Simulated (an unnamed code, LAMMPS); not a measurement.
# Local environments in liquid (K,Li)(F,Br) at 1400 K (98 atoms)

Density of this cell: 1.87 g/cm³. The cell holds 98 atoms: 25 K, 24 Li, 28 F and 21 Br. Its edges and angles: a = 14.398 Å, b = 14.398 Å, c = 14.398 Å, α = 90.0°, β = 90.0°, γ = 90.0°. 98 atoms (25 K, 24 Li, 28 F, 21 Br) placed at random at 1.87 g/cm³, melted at 1800 K for 10 ps at fixed volume with the Lennard-Jones and Coulomb ion parameters for SPC/E (Joung and Cheatham, J. Phys. Chem. B 112, 9020 (2008)), full charges. Snapshot at the end of a hold of 20 ps at 1400 K and fixed volume.

Method: Kohn-Sham DFT, PBE, PAW (set soft_2), plane waves (unnamed code; cutoff 420 eV, Γ point, gaussian smearing of 0.025 eV), at the geometry as built.

The whole cell was solved; only parts of it are printed.

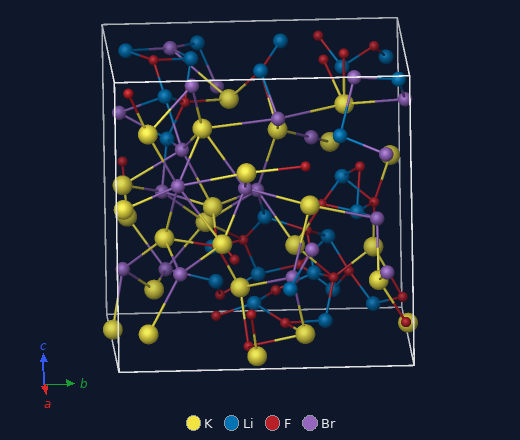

The whole cell (potassium yellow, lithium blue, fluorine red, bromine purple). Some periodic images of atoms are drawn too.

Local excerpt of 24 atoms (numbers count through the whole input) about Li34, which bears the longest force; x, y, z are measured from there.

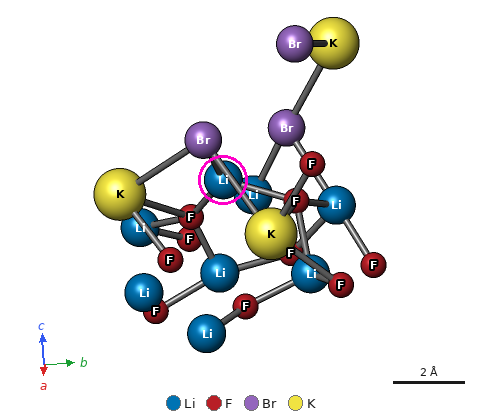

The atoms of the table, within 5.1 Å (arrows a, b, c point along x, y, z); some may hide others; the central atom is ringed.

```tsv
atom	x	y	z	distance (Å)	Löwdin charge (e)	Fx	Fy	Fz (eV/Å)
Li34	0.00	0.00	0.00	0.00	0.77	-0.04	1.16	-0.67
F64	-1.26	-1.01	-1.37	2.12	-0.75	0.27	-0.22	0.33
F75	0.42	2.03	-0.63	2.17	-0.76	-0.06	-0.35	-0.58
Br81	2.28	-0.44	1.81	2.94	-0.64	-0.37	-0.34	0.00
K7	0.86	-2.93	-0.01	3.06	0.79	0.20	0.12	-0.06
F61	2.33	-1.60	-1.62	3.26	-0.76	0.14	-0.08	0.07
Br87	-2.72	1.82	0.67	3.34	-0.62	-0.12	-0.37	-0.02
Li31	-1.59	-0.31	-3.15	3.55	0.81	-0.11	-0.18	0.02
Li42	-3.19	0.75	-1.35	3.55	0.73	-0.11	-0.20	-0.90
Li46	-1.32	3.12	-1.30	3.62	0.74	0.55	-0.28	-0.17
Li44	1.14	2.31	-2.60	3.66	0.79	-0.16	-0.13	0.12
F52	1.38	0.42	-3.38	3.67	-0.75	-0.01	0.59	-0.72
K22	3.43	1.32	-0.74	3.75	0.84	-0.29	-0.07	0.23
F66	-2.07	1.74	-2.83	3.91	-0.75	-0.17	-0.25	0.28
Li36	0.32	-2.45	-3.08	3.95	0.74	0.36	0.13	-0.98
Li29	-2.62	-2.50	-1.96	4.11	0.76	-0.01	0.63	-0.65
Br82	0.83	2.29	4.07	4.75	-0.66	0.27	0.57	0.13
Li43	2.92	-0.70	-3.69	4.76	0.80	-0.85	-0.28	-0.09
F63	-3.80	-1.14	-2.69	4.79	-0.77	0.57	0.16	0.52
F62	-1.44	-2.19	-4.11	4.87	-0.75	0.06	0.77	0.63
F56	-0.27	4.08	-2.83	4.97	-0.75	0.13	-0.20	-0.07
F76	3.00	3.19	-2.48	5.03	-0.77	-0.27	-0.46	-0.46
F77	4.14	2.63	1.41	5.10	-0.78	0.37	0.11	-0.52
K5	-2.19	3.31	3.21	5.11	0.79	0.11	-0.35	0.27
```

The surroundings of Li28, whose charge lies farthest from its element's mean, nearest first, numbered as they follow in the input and with coordinates relative to it.

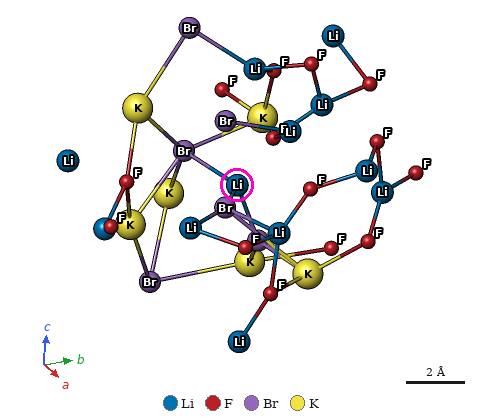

The atoms of the table, within 6.2 Å (arrows a, b, c point along x, y, z); some may hide others; the central atom is ringed.

```tsv
atom	x	y	z	distance (Å)	Löwdin charge (e)	Fx	Fy	Fz (eV/Å)
Li28	0.00	0.00	0.00	0.00	0.68	0.21	-0.08	0.76
F62	0.73	0.88	1.99	2.30	-0.75	0.06	0.77	0.63
Br93	0.11	0.91	-2.17	2.36	-0.67	-0.21	0.21	-0.25
Br97	1.94	-1.41	0.16	2.40	-0.60	0.58	-0.51	-0.39
Br88	-2.77	-0.75	0.22	2.88	-0.65	0.11	-0.05	-0.08
K23	-2.78	2.22	1.10	3.73	0.83	-0.05	-0.06	0.24
Li36	2.48	0.62	3.03	3.96	0.74	0.36	0.13	-0.98
F50	-0.74	-3.94	0.31	4.02	-0.77	-0.55	-0.62	-0.80
Li31	0.58	2.76	2.95	4.08	0.81	-0.11	-0.18	0.02
K10	3.18	1.37	-2.18	4.09	0.83	0.00	-0.12	0.34
K4	-2.11	-2.96	-2.02	4.16	0.77	0.27	0.12	0.30
Li29	-0.46	0.57	4.15	4.21	0.76	-0.01	0.63	-0.65
F63	-1.63	1.93	3.41	4.24	-0.77	0.57	0.16	0.52
K12	-1.98	-3.09	2.47	4.42	0.81	0.22	-0.16	-0.16
Li37	4.41	-0.50	0.12	4.44	0.76	-0.01	-0.33	0.35
Br91	2.27	-1.81	3.64	4.66	-0.62	-0.08	0.03	0.66
F67	4.52	0.53	1.72	4.86	-0.76	0.14	0.11	-0.19
K2	-2.16	1.82	-4.06	4.95	0.79	0.72	0.66	0.33
Li30	3.40	3.92	0.68	5.23	0.81	0.58	0.60	-0.02
F73	4.78	-0.85	-1.97	5.24	-0.77	-0.12	0.50	0.03
F64	0.91	2.06	4.74	5.24	-0.75	0.27	-0.22	0.33
Li26	3.80	-3.65	0.46	5.29	0.75	0.33	0.36	-0.20
K11	-4.76	-0.20	-2.32	5.30	0.76	0.04	0.34	0.11
Li45	0.36	-5.22	-0.84	5.30	0.78	0.12	0.35	1.15
F70	4.61	2.88	-0.53	5.46	-0.77	-0.43	-0.08	-0.34
F52	3.54	3.49	2.73	5.67	-0.75	-0.01	0.59	-0.72
F66	0.09	4.81	3.28	5.82	-0.75	-0.17	-0.25	0.28
F57	-5.40	1.91	1.07	5.83	-0.79	-0.41	0.51	0.02
Br95	-1.58	-1.51	5.50	5.92	-0.65	0.20	-0.23	-0.25
Li32	-3.14	-5.05	0.23	5.95	0.69	-0.11	-0.14	0.80
Br83	-3.14	-1.50	-4.83	5.95	-0.68	-0.03	0.14	-0.03
F69	5.56	-2.37	0.31	6.06	-0.77	-0.11	0.15	0.25
Li49	4.39	-1.72	-3.85	6.09	0.72	0.43	-0.13	0.88
Li43	5.09	2.37	2.42	6.11	0.80	-0.85	-0.28	-0.09
F58	-1.62	4.68	-3.69	6.17	-0.78	-0.26	0.91	0.35
Li42	-1.03	3.82	4.75	6.18	0.73	-0.11	-0.20	-0.90
F59	2.08	-5.87	0.06	6.23	-0.75	0.36	0.18	-0.23
F54	2.14	5.82	0.64	6.23	-0.76	-0.14	-0.38	-0.04
```

A closer look about Br78, picked at random: 32 atoms, nearest first, numbered in the order of the input, with positions taken from that point.

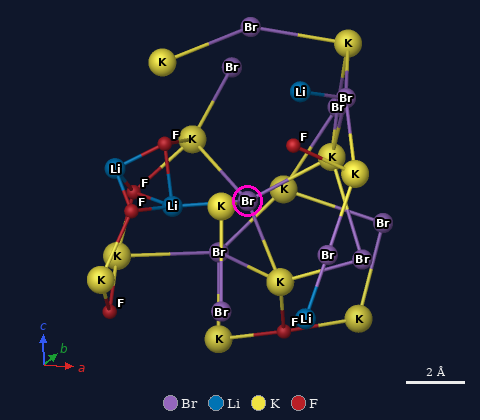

The atoms of the table, within 6.5 Å (arrows a, b, c point along x, y, z); some may hide others; the central atom is ringed.

```tsv
atom	x	y	z	distance (Å)	Löwdin charge (e)	Fx	Fy	Fz (eV/Å)
Br78	0.00	0.00	0.00	0.00	-0.64	-0.08	0.09	0.36
Li41	-2.46	-0.88	-0.13	2.62	0.76	-0.54	-0.14	0.96
K24	1.12	-0.01	-2.83	3.05	0.78	-0.05	-0.10	-0.65
K25	2.40	1.95	1.21	3.32	0.77	0.58	-0.58	-0.23
K21	0.29	-3.28	0.79	3.39	0.79	0.02	-0.07	-0.03
F55	-2.75	-0.69	2.05	3.50	-0.78	-0.28	-0.01	0.13
K19	-2.81	2.12	1.38	3.78	0.78	0.03	-0.69	0.32
Br98	-1.92	2.03	-2.60	3.82	-0.66	-0.21	0.29	0.48
K16	-0.23	4.02	-0.78	4.10	0.79	-0.03	0.07	-0.16
F77	-3.33	-2.55	0.12	4.20	-0.78	0.37	0.11	-0.52
F60	-4.24	0.04	-0.03	4.24	-0.78	-0.13	0.17	0.21
Br84	4.07	0.29	-1.87	4.49	-0.66	0.11	0.03	0.08
Li27	-4.29	-1.52	1.27	4.73	0.78	0.67	0.00	-0.17
Br80	0.52	-4.18	-2.72	5.02	-0.66	-0.06	0.08	0.10
F74	0.69	1.30	-5.04	5.25	-0.79	0.50	0.32	-0.22
Br85	3.62	0.35	3.91	5.34	-0.63	0.12	-0.06	0.05
Br83	1.63	4.64	2.17	5.38	-0.68	-0.03	0.14	-0.03
Br87	4.21	-3.36	-0.62	5.43	-0.62	-0.12	-0.37	-0.02
K5	4.74	-1.87	1.91	5.45	0.79	0.11	-0.35	0.27
K17	-4.91	-0.01	-2.38	5.45	0.86	-0.11	0.07	-0.46
Li39	2.79	-1.84	4.72	5.78	0.75	0.06	-0.72	-0.07
F58	3.15	-3.57	3.31	5.80	-0.78	-0.26	0.91	0.35
Br95	3.19	4.63	-1.90	5.93	-0.65	0.20	-0.23	-0.25
K22	-4.04	-3.86	-2.04	5.95	0.84	-0.29	-0.07	0.23
K18	-2.46	-1.42	5.23	5.95	0.83	-0.04	0.26	0.46
Br86	-0.27	1.46	5.84	6.03	-0.65	-0.01	0.35	-0.34
K8	-1.82	1.49	-5.58	6.06	0.82	0.21	-0.61	-0.71
F76	-4.47	-1.99	-3.78	6.18	-0.77	-0.27	-0.46	-0.46
Li42	3.74	-4.43	-2.65	6.38	0.73	-0.11	-0.20	-0.90
Br92	-2.40	5.03	3.16	6.40	-0.64	-0.18	-0.29	-0.24
K12	2.78	3.06	-4.93	6.43	0.81	0.22	-0.16	-0.16
K4	2.66	3.18	4.98	6.48	0.77	0.27	0.12	0.30
```

Length of the force by element:

```tsv
element	coordination	atoms	mean length of the force (eV/Å)	spread	least	most
Br	all	21	0.429	0.240	0.118	0.921
F	all	28	0.589	0.249	0.177	1.15
K	all	25	0.490	0.251	0.0762	1.03
Li	all	24	0.819	0.298	0.210	1.35
```

Löwdin charges by element (they lack the spilled electrons, 0.034 e an atom on average):

```tsv
element	coordination	atoms	mean charge (e)	spread	least	most
Br	all	21	-0.644	0.0212	-0.676	-0.600
F	all	28	-0.769	0.0142	-0.801	-0.748
K	all	25	0.803	0.0272	0.756	0.859
Li	all	24	0.765	0.0368	0.676	0.815
```

The force components of 0.38 eV/Å r.m.s. hold both thermal displacement and the mismatch between the potential that made the cell and DFT. The network of bonds at the start is that of the classical potential that made the cell, and needn't be the one that DFT or experiment would give. Only the Γ point is sampled, in a cell whose shortest periodic width is 14 Å. The Löwdin charges lack the electrons that the projection spills, 0.034 e an atom on average.

Measured cost: 73 s on 8 threads of Intel Xeon 6975P-C (Granite Rapids), shared host (unnamed code, SCF and DOS, PBE, K25Li24Br21F28, 98 atoms, k-mesh 1×1×1, cutoff 420 eV).

[Logs are printed without paths, hosts, clocks, repeated set-up lines and the standing remarks that a program may print on its own settings, such as how far it seeks lower states.]

[Hosts, paths, dates, database ids (printed as entryN), source tags and the programs' standing remarks are cut or masked in the printed files.]
